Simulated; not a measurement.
# Run report: MgMn2Co2O8, field-gradient calculation (part 1 of 4)

MgMn2Co2O8 (13 atoms in the cell), computed with DFT, PBE+U, plane-wave PAW, default files, scalar-relativistic, Ueff = 2.4 eV on Co d; Ueff = 2.9 eV on Mn d, spin-polarised.

The structure derives from a Materials Project entry. It belongs to a series of runs on one base structure; here: Hubbard U on the d shell, antiparallel start moments. Figures and captions count atoms from 1; the log counts them from 0 in places.

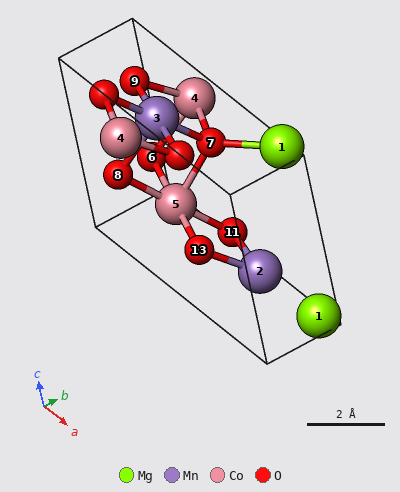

*The input geometry (ball-and-stick view of the cell of the calculation, seen slightly off an axis; atoms are numbered from 1 in the order of the input).*

### Input
```yaml
crystal:
  lattice:
    - [-2.8946014273, 2.9183072264, 4.0859217216]
    - [2.8946014273, -2.9183072264, 4.0859217216]
    - [2.8946014273, 2.9183072264, -4.0859217216]
  atoms:
    - { symbol: Mg, position: [0.910477, 0.910477, 0.0] }
    - { symbol: Mn, position: [0.781983, 0.536119, 0.245864], spin: -3.0 }
    - { symbol: Mn, position: [0.290255, 0.536119, 0.754136], spin: 3.0 }
    - { symbol: Co, position: [0.290724, 0.044249, 0.753525], spin: 4.0 }
    - { symbol: Co, position: [0.290724, 0.537199, 0.246475], spin: -4.0 }
    - { symbol: O, position: [0.054801, 0.7753815, 0.2794195] }
    - { symbol: O, position: [0.495962, 0.7753815, 0.7205805] }
    - { symbol: O, position: [0.050728, 0.326548, 0.27582] }
    - { symbol: O, position: [0.050728, 0.774908, 0.72418] }
    - { symbol: O, position: [0.525262, 0.304135, 0.778873] }
    - { symbol: O, position: [0.525262, 0.746389, 0.221127] }
    - { symbol: O, position: [0.087652, 0.304161, 0.783491] }
    - { symbol: O, position: [0.52067, 0.304161, 0.216509] }
magnetization:
  spin_polarized: true
kpoints:
  mp_grid: { grid: [5, 5, 5] }
scf:
  occupations: { method: fermi_dirac, width: 0.02 }
hamiltonian:
  xc: pbe
  pseudopotentials: { kind: paw }
  hubbard:
    - { species: Co, l: d, u_eff: 2.4 }
    - { species: Mn, l: d, u_eff: 2.9 }
output:
  forces: true
  stress: true
  populations: true
  efg:
    quadrupole_moments_barn: { Mg: 0.1994, Mn: 0.33, Co: 0.42, O: -0.02558 }
    contact_densities: true
```

Run on 1 thread of AMD EPYC (Zen 5), 128 GiB of memory available, shared host.

Run as:
```bash
dft run input.yaml --threads 1 --pin off --max-ram 3072MiB --backend cpu --events-out ev --progress --plain --runs-dir out
```

### Log
```
Warning: where an SCF of this run starts from atoms to list the orders of its open shells, Co (site 3, from 0) starts with 3.00 μB on its 3d shell, in the place of the 4.00 μB that the deck gives it: its open shells can hold no more by Hund's first rule. To start from spheres of the given moment, type scf.initial_density.shell_occupations: []
Warning: where an SCF of this run starts from atoms to list the orders of its open shells, Co (site 4, from 0) starts with -3.00 μB on its 3d shell, in the place of the -4.00 μB that the deck gives it: its open shells can hold no more by Hund's first rule. To start from spheres of the given moment, type scf.initial_density.shell_occupations: []
Mg: projections on atomic orbitals take those of the free atom [He] 2s2 2p6 3s2, of charge +0.00 (hamiltonian.pseudopotentials.projection_atoms); the dataset's partial waves leave at most 2.0e-8 of an orbital's norm unspanned inside its sphere
Mn: projections on atomic orbitals take those of the free atom [Ne] 3s2 3p6 3d5 4s2, of charge +0.00 (hamiltonian.pseudopotentials.projection_atoms); the dataset's partial waves leave at most 9.0e-7 of an orbital's norm unspanned inside its sphere
Co: projections on atomic orbitals take those of the free atom [Ne] 3s2 3p6 3d7 4s2, of charge +0.00 (hamiltonian.pseudopotentials.projection_atoms); the dataset's partial waves leave at most 1.4e-6 of an orbital's norm unspanned inside its sphere
O: projections on atomic orbitals take those of the free atom [He] 2s2 2p4, of charge +0.00 (hamiltonian.pseudopotentials.projection_atoms); the dataset's partial waves leave at most 1.9e-8 of an orbital's norm unspanned inside its sphere
Engine: dft, x86_64-unknown-linux-gnu
Pseudopotentials: kind: paw
Pseudopotential: Mg, paw, valence charge 10, recommended cutoff 420 eV (normal), Mg.paw
Pseudopotential: Mn, paw, valence charge 15, recommended cutoff 420 eV (normal), Mn.paw
Pseudopotential: Co, paw, valence charge 17, recommended cutoff 420 eV (normal), Co.paw
Pseudopotential: O, paw, valence charge 6, recommended cutoff 420 eV (normal), O.paw
Functional definition: PBE
  parameter kappa = 0.804
  parameter beta = 0.06672455060314922
  exchange = pbe_x(kappa = kappa, mu = beta*pi^2/3)
  correlation = pbe_c(beta = beta)
Crystal: 13 atoms, lattice volume = 138.061 Å³
Basis set: ecut = 420 eV, 2717 PW (Γ), exchange–correlation on 80×80×80 points (8 copies of the dense FFT grid, shifted against one another)
Bands: 82, of which v1, the nominal top of the filled ones, is band 61 counted from 1 (60 counted from 0)
Symmetry: 1 space group operations
Space group: P1 (ITA 1), of the structure as read, at distance tolerance 5.2e-5 Å
Magnetic group: BNS 5.15 (UNI 22), of the structure as read, at distance tolerance 5.2e-5 Å
k-points: 63 of 125 (time reversal used)
Non-local potential: Mg, projectors of the file, l = 0: 3, l = 1: 2, l = 2: 1
Non-local potential: Mn, projectors of the file, l = 0: 3, l = 1: 2, l = 2: 3, l = 3: 1
Non-local potential: Co, projectors of the file, l = 0: 3, l = 1: 2, l = 2: 3, l = 3: 1
Non-local potential: O, projectors of the file, l = 0: 2, l = 1: 2, l = 2: 1
PAW form: soft (Blöchl's): semilocal exchange-correlation on the pseudo side does not see the compensation charge
PAW one-centre angular grid: Mg, 110 points (default); XC on 64 Gauss nodes
PAW one-centre angular grid: Mn, 590 points (default); XC on 64 Gauss nodes
PAW one-centre angular grid: Co, 590 points (default); XC on 64 Gauss nodes
PAW one-centre angular grid: O, 110 points (default); XC on 64 Gauss nodes
Initial density: superposition of atomic densities (chi_scale 0.1, normalization cell, long waves kept (reshape's long-wave potential 0.08 eV rms))
Starting moments: Σ|m| = 14 μB on 4 of 13 sites
Starting magnetic order: altermagnet, d-wave, bulk spin-momentum locking; spin-degenerate plane through Γ normal to [1 1 0] of the run's lattice
Initial wavefunctions: pseudopotential atomic-orbital guess
Functional: x = pbe(κ = 0.804, μ = 0.2195149727645171), c = pbe(β = 0.06672455060314922)
```

Run time: the run behind this (13 atoms in its input) took 8.1 min on one thread of AMD EPYC 9R45 (Zen 5). The machine was shared, and the program was a development build.
